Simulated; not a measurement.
# B₂H₂ (singlet): wave-function methods side by side at distance B1–B2 = 4.773 Å, cc-pVTZ

How much of the correlation energy of B₂H₂ (singlet) does each wave-function method recover here?

Program: an electronic-structure code, Gaussian basis. Level of theory: cc-pVTZ, core rule «outside noble gas», up to 2 orbitals frozen. These are calculated values, not measurements.

To be run: UHF; CCSD(T) on RHF; CCSD(T) on UHF; BCCD(T) on RHF; CCSDT(Q) on RHF; CCSDT(Q) on UHF; CASSCF and NEVPT2, 2 electrons in 2 orbitals; CASSCF and MRCISD+Q, 8 electrons in 10 orbitals; CASSCF and NEVPT2, 8 electrons in 10 orbitals.

6 further runs of the same task are left out: 6 for a known fault of the program. Runs told in other sessions of the task aren't counted.

## (1) The system

The geometry derives from a PBE0/def2-TZVP stationary point (not a proven minimum). One bond is set to the value named and the two fragments are kept rigid.

4 atoms, charge 0, spin multiplicity 1.

Atoms are counted from 1 here; the program's logs count them from 0.

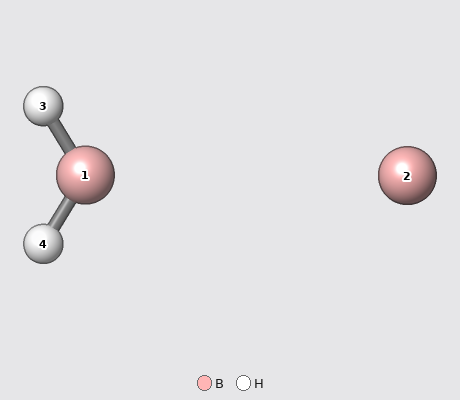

The geometry (boron pink, hydrogen white); atoms are numbered from 1 in the order of the file.

Geometry (Å):

```xyz
4
charge 0, multiplicity 1
B     0.00000    0.00000    2.12980
B     0.00000    0.00000   -2.64320
H     0.00000    1.02398    2.75335
H     0.00000   -1.02398    2.75335
```

In the tables R marks a restricted determinant and U an unrestricted one; 'pair' is the active space of 2 electrons in 2 orbitals; 'valence' is the active space of 8 electrons in 10 orbitals; energies count from the table's Hartree-Fock row.

## (2) UHF

in.yaml

```yaml
crystal:
  periodic: [false, false, false]
  atoms:
    - {symbol: B, position_ang: [0.000000, 0.000000, 2.129797]}
    - {symbol: B, position_ang: [0.000000, 0.000000, -2.643203]}
    - {symbol: H, position_ang: [0.000000, 1.023985, 2.753353]}
    - {symbol: H, position_ang: [0.000000, -1.023985, 2.753353]}
basis:
  gaussian: {orbitals: cc-pVTZ}
magnetization: {spin_polarized: true, initial_magnetization: 0}
hamiltonian: {xc: hf}
output: {orbitals: {seedname: orbitals}}
```

Run with:

```console
$ dft run in.yaml --threads 1 --pin off --events-out ev --progress --plain --max-ram 2816MiB --backend cpu
```

Log:

```text
Functional definition: HF
  name "HF"
  cite "Fock, Z. Phys. 61, 126 (1930) doi:10.1007/BF01340294"
  parent pbe
  exchange = exact_x
  correlation = 0
626 factors; their error is unknown
mean field evaluation 1: about -1361.1502 eV, gradient 1.2e1 eV
mean field evaluation 2: about -1355.2610 eV, gradient 2.2e1 eV
mean field evaluation 4: about -1364.1889 eV, gradient 3.6e0 eV
mean field evaluation 8: about -1364.9009 eV, gradient 4.2e-1 eV
mean field evaluation 16: about -1364.9092 eV, gradient 1.5e-3 eV
mean field evaluation 32: about -1368.4643 eV, gradient 5.1e-1 eV
mean field evaluation 64: about -1368.4818 eV, gradient 3.1e-5 eV
mean field evaluation 96: about -1368.4739 eV, gradient 2.2e-2 eV
mean field evaluation 128: about -1361.6073 eV, gradient 9.9e0 eV
mean field evaluation 160: about -1368.4556 eV, gradient 8.9e-1 eV
mean field evaluation 192: about -1368.2096 eV, gradient 3.7e0 eV
mean field evaluation 224: about -1366.6905 eV, gradient 5.8e-1 eV
mean field evaluation 256: about -1362.1191 eV, gradient 3.8e0 eV
mean field evaluation 288: about -1364.1890 eV, gradient 3.6e0 eV
mean field -1368.48180985 eV, -50.2907789216 hartree, gradient 2.3e-6 eV, S^2 1.013697; 7 other end points of the search recorded, 0 dependent functions left out
reference -1368.48180985 eV, -50.2907789216 hartree; 6, 6 occupied and 82, 82 virtual orbitals, 626 factors
Total energy: -1368.48180985 eV, -50.2907789216 hartree
```

Wall time 3.3 s (1 thread of AMD EPYC 7R13, shared host).

From the report: ⟨S²⟩ of the determinant 1.014 (pure singlet: 0.00). The determinant of HF (⟨S²⟩ 1.01) is far from a pure spin state, so its energy mixes those of several spin states; that is harmless only where they are near-degenerate.

The unrestricted solution breaks the spin symmetry, so the restricted determinant is unstable here.

## (3) CCSD(T) on RHF

Edit in.yaml of step 2 so:

```diff
@@ -9,4 +9,3 @@
   gaussian: {orbitals: cc-pVTZ}
-magnetization: {spin_polarized: true, initial_magnetization: 0}
-hamiltonian: {xc: hf}
-output: {orbitals: {seedname: orbitals}}
+magnetization: {spin_polarized: false}
+correlation: {method: ccsd_t, electrons: outside_noble_gas}
```

Same command.

Log, cut to the lines that bear on the results:

```text
Functional definition: HF
  name "HF"
  cite "Fock, Z. Phys. 61, 126 (1930) doi:10.1007/BF01340294"
  parent pbe
[...]
500 factors; integrals over basis functions are off by at most 7.1e-4 eV
[...]
mean field -1364.90926022 eV, -50.1594901445 hartree, gradient 9.9e-7 eV, S^2 0.000000; 8 other end points of the search recorded, 0 dependent functions left out; unrestricted orbitals would lower it
[...]
determinant -1364.90926022 eV, -50.1594901445 hartree, with singles and doubles -1371.84128977 eV, -50.4142375315 hartree
determinant -1363.51347117 eV, -50.1081958428 hartree, with singles and doubles -1371.24304972 eV, -50.3922526153 hartree
unrestricted determinant -1368.48181183 eV, -50.2907789945 hartree, S^2 1.0137
2 core orbitals not correlated: weight in the atoms' cores, before any rotation towards them, 1.000 or more for the frozen orbitals, at most 0.000 for the correlated occupied ones
reference -1364.90926022 eV, -50.1594901445 hartree; 4, 4 occupied and 82, 82 virtual orbitals, 500 factors
second order -5.75175717 eV of doubles, -0.00000000 eV of singles
cycle   1  -5.42902358 eV  change    -1.3e0 eV  update   1.6e-1
[...]
cycle  19  -7.47526844 eV  change   -2.1e-6 eV  update   1.2e-6
perturbative correction -0.91258909 eV, -0.0335370303 hartree
WARN: these amplitudes may be one of several solutions (largest doubles amplitude 0.73, level shift 6.19 eV)
Total energy: -1373.29711775 eV, -50.4677382230 hartree
```

Wall time 7.5 s (1 thread of AMD EPYC 7R13, shared host); peak memory 0.27 GiB.

From the report: correlation -8.3879 eV; T1 0.072; largest double amplitude 0.73. The report flags that the cluster equations may have other roots.

## (4) CCSD(T) on UHF

Edit in.yaml of step 3 so:

```diff
@@ -9,3 +9,3 @@
   gaussian: {orbitals: cc-pVTZ}
-magnetization: {spin_polarized: false}
+magnetization: {spin_polarized: true, initial_magnetization: 0}
 correlation: {method: ccsd_t, electrons: outside_noble_gas}
```

Run with:

```console
$ dft run in.yaml --threads 2 --pin off --events-out ev --progress --plain --max-ram 16896MiB --backend cuda --devices 0, --max-vram 18GiB
```

Log, cut to the lines that bear on the results:

```text
Functional definition: HF
  name "HF"
  cite "Fock, Z. Phys. 61, 126 (1930) doi:10.1007/BF01340294"
  parent pbe
[...]
500 factors; integrals over basis functions are off by at most 7.1e-4 eV
[...]
mean field -1368.48181184 eV, -50.2907789950 hartree, gradient 4.8e-10 eV, S^2 1.013697; 23 other end points of the search recorded, 0 dependent functions left out
determinant -1368.48181184 eV, -50.2907789950 hartree, with singles and doubles -1373.12253918 eV, -50.4613225790 hartree
determinant -1368.47925588 eV, -50.2906850652 hartree, with singles and doubles -1373.12017810 eV, -50.4612358109 hartree
determinant -1368.46523950 eV, -50.2901699727 hartree, with singles and doubles -1373.10920481 eV, -50.4608325501 hartree
determinant -1366.74304050 eV, -50.2268803267 hartree, with singles and doubles -1371.55900877 eV, -50.4038638963 hartree
[...]
determinant -1368.48181184 eV, -50.2907789950 hartree, with singles and doubles -1372.98800864 eV, -50.4563786726 hartree
determinant -1368.47925588 eV, -50.2906850652 hartree, with singles and doubles -1372.98577456 eV, -50.4562965717 hartree
determinant -1368.46523950 eV, -50.2901699727 hartree, with singles and doubles -1372.97552553 eV, -50.4559199269 hartree
determinant -1364.90926022 eV, -50.1594901445 hartree, with singles and doubles -1372.04429907 eV, -50.4216979857 hartree
2 core orbitals not correlated: weight in the atoms' cores, before any rotation towards them, 1.000 or more for the frozen orbitals, at most 0.000 for the correlated occupied ones
reference -1368.48181184 eV, -50.2907789950 hartree; 4, 4 occupied and 82, 82 virtual orbitals, 500 factors
second order -3.44380031 eV of doubles, -0.00000000 eV of singles
cycle   1  -4.50619842 eV  change   -1.6e-6 eV  update   6.1e-6
perturbative correction -0.09025518 eV, -0.0033168168 hartree
Total energy: -1373.07826544 eV, -50.4596955491 hartree
```

Wall time 9.5 s (1 × H100 (card shared with other runs) with 2 threads of AMD EPYC 7R13, shared host); peak host memory 0.8 GiB.

From the report: ⟨S²⟩ of the determinant 1.014 (pure singlet: 0.00); correlation -4.5965 eV; T1 0.011; largest double amplitude 0.11. The determinant of CCSD(T) (⟨S²⟩ 1.01) is far from a pure spin state, so its energy mixes those of several spin states; high orders of coupled cluster remove much of that, low ones don't.

## (5) BCCD(T) on RHF

Edit in.yaml of step 4 so:

```diff
@@ -9,3 +9,3 @@
   gaussian: {orbitals: cc-pVTZ}
-magnetization: {spin_polarized: true, initial_magnetization: 0}
-correlation: {method: ccsd_t, electrons: outside_noble_gas}
+magnetization: {spin_polarized: false}
+correlation: {method: bccd_t, electrons: outside_noble_gas}
```

Run with:

```console
$ dft run in.yaml --threads 1 --pin off --events-out ev --progress --plain --max-ram 2816MiB --backend cpu
```

Log, cut to the lines that bear on the results:

```text
Functional definition: HF
  name "HF"
  cite "Fock, Z. Phys. 61, 126 (1930) doi:10.1007/BF01340294"
  parent pbe
[...]
500 factors; integrals over basis functions are off by at most 7.1e-4 eV
[...]
mean field -1364.90926022 eV, -50.1594901445 hartree, gradient 9.9e-7 eV, S^2 0.000000; 8 other end points of the search recorded, 0 dependent functions left out; unrestricted orbitals would lower it
[...]
determinant -1364.90926022 eV, -50.1594901445 hartree, with singles and doubles -1371.84128977 eV, -50.4142375315 hartree
determinant -1363.51347117 eV, -50.1081958428 hartree, with singles and doubles -1371.24304972 eV, -50.3922526153 hartree
unrestricted determinant -1368.48181183 eV, -50.2907789945 hartree, S^2 1.0137
2 core orbitals not correlated: weight in the atoms' cores, before any rotation towards them, 1.000 or more for the frozen orbitals, at most 0.000 for the correlated occupied ones
reference -1364.90926022 eV, -50.1594901445 hartree; 4, 4 occupied and 82, 82 virtual orbitals, 500 factors
second order -5.75175717 eV of doubles, -0.00000000 eV of singles
cycle   1  -5.48384515 eV  change    -1.4e0 eV  update   1.6e-1
[...]
cycle  18  -7.47428652 eV  change   -1.3e-6 eV  update   1.7e-6
perturbative correction -0.84922331 eV, -0.0312083810 hartree
WARN: these amplitudes may be one of several solutions (largest doubles amplitude 0.71, level shift 6.19 eV)
Total energy: -1373.23277006 eV, -50.4653734890 hartree
```

Run time: 8.5 s. Hardware: 1 thread of AMD EPYC 7R13, shared host; peak memory 0.31 GiB.

From the report: correlation -8.3235 eV; largest double amplitude 0.71. The report flags that the cluster equations may have other roots.

## (6) CCSDT(Q) on RHF

Edit in.yaml of step 5 so:

```diff
@@ -10,2 +10,2 @@
 magnetization: {spin_polarized: false}
-correlation: {method: bccd_t, electrons: outside_noble_gas}
+correlation: {method: ccsdt_q, electrons: outside_noble_gas}
```

Run with:

```console
$ dft run in.yaml --threads 2 --pin off --events-out ev --progress --plain --max-ram 16896MiB --backend cuda --devices 0, --max-vram 18GiB
```

Log, cut to the lines that bear on the results:

```text
Functional definition: HF
  name "HF"
  cite "Fock, Z. Phys. 61, 126 (1930) doi:10.1007/BF01340294"
  parent pbe
[...]
1011 factors; integrals over basis functions are off by at most 1.4e-7 eV
[...]
mean field -1364.90921159 eV, -50.1594883572 hartree, gradient 1.4e-6 eV, S^2 0.000000; 8 other end points of the search recorded, 0 dependent functions left out; unrestricted orbitals would lower it
[...]
determinant -1364.90921159 eV, -50.1594883572 hartree, with singles and doubles -1371.84129382 eV, -50.4142376806 hartree
determinant -1363.51344435 eV, -50.1081948574 hartree, with singles and doubles -1371.24306156 eV, -50.3922530505 hartree
unrestricted determinant -1368.48181848 eV, -50.2907792390 hartree, S^2 1.0137
2 core orbitals not correlated: weight in the atoms' cores, before any rotation towards them, 1.000 or more for the frozen orbitals, at most 0.000 for the correlated occupied ones
reference -1364.90921159 eV, -50.1594883572 hartree; 4, 4 occupied and 82, 82 virtual orbitals, 1011 factors
second order -5.75191971 eV of doubles, -0.00000000 eV of singles
cycle   1  -5.42907492 eV  change    -1.3e0 eV  update   1.6e-1
[...]
cycle  28  -8.16365511 eV  change   -1.4e-7 eV  update   1.3e-7
perturbative correction -0.04451444 eV, -0.0016358754 hartree
WARN: these amplitudes may be one of several solutions (largest doubles amplitude 0.88, level shift 6.19 eV)
Total energy: -1373.11738113 eV, -50.4611330243 hartree
```

Run time: 7 s. Hardware: 1 × H100 (card shared with other runs) with 2 threads of AMD EPYC 7R13, shared host; peak host memory 0.82 GiB.

From the report: correlation -8.2082 eV; T1 0.078; largest double amplitude 0.88. The report flags that the cluster equations may have other roots.

(Part 1 of 2 ends here.)
